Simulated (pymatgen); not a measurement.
# X-ray and neutron powder patterns of V₂Ga₅

V₂Ga₅ (space group P4/mbm, No. 127), with a = 8.968 Å and c = 2.693 Å. The two patterns below are simulations from the same structure, for X-rays of 1.2398 Å and neutrons of 1 Å (without magnetic scattering). The axis d doesn’t depend on the wavelength, so lines of the same planes stand at the same place.

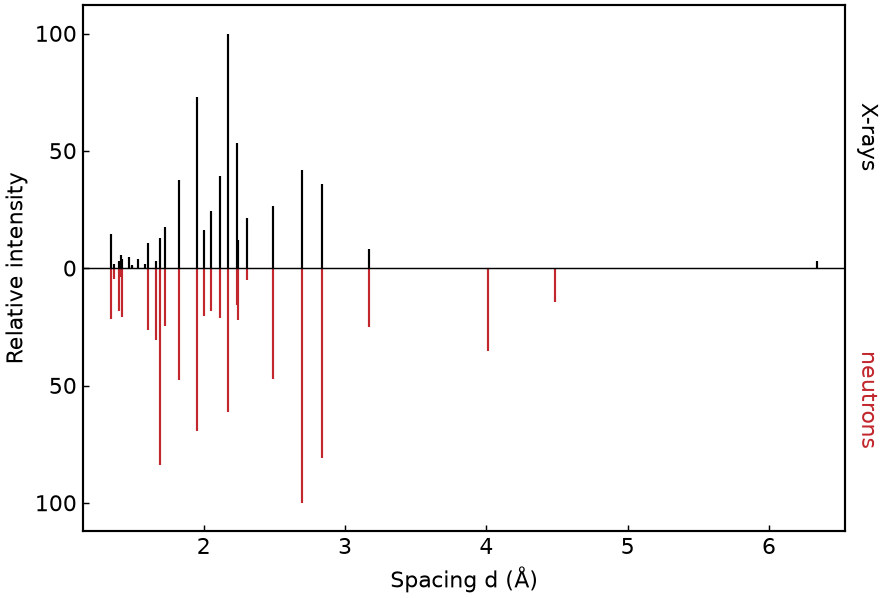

In the range that both cover, (410) (d = 2.175 Å) is the strongest line with X-rays and (001) (d = 2.693 Å) with neutrons. (411) goes from 13 % with X-rays to 84 % with neutrons. (410) goes from 100 % with X-rays to 61 % with neutrons. X-rays scatter from electrons, so Ga with 31 of them outweighs V with 23, and the atoms' scattering falls off towards small d. Neutrons scatter from nuclei, without such a fall-off, and with scattering lengths that have nothing to do with the number of electrons: 7.3 fm for Ga and −0.4 fm for V. The negative sign of V means a phase opposite to that of the other nuclei. The X-ray pattern was computed with the atoms at rest, the neutron pattern with B factors of 0.6 to 0.7 Å². Both patterns are scaled to their strongest line in the range shown, and some weak lines are left out.

Wall times of the underlying runs (pymatgen, V2Ga5), all on 1 thread of Intel Xeon Platinum 8488C (Sapphire Rapids), shared host:

| run | wall time |
| --- | --- |
| X-ray powder pattern | 1.9 s |
| neutron powder pattern | 2.1 s |
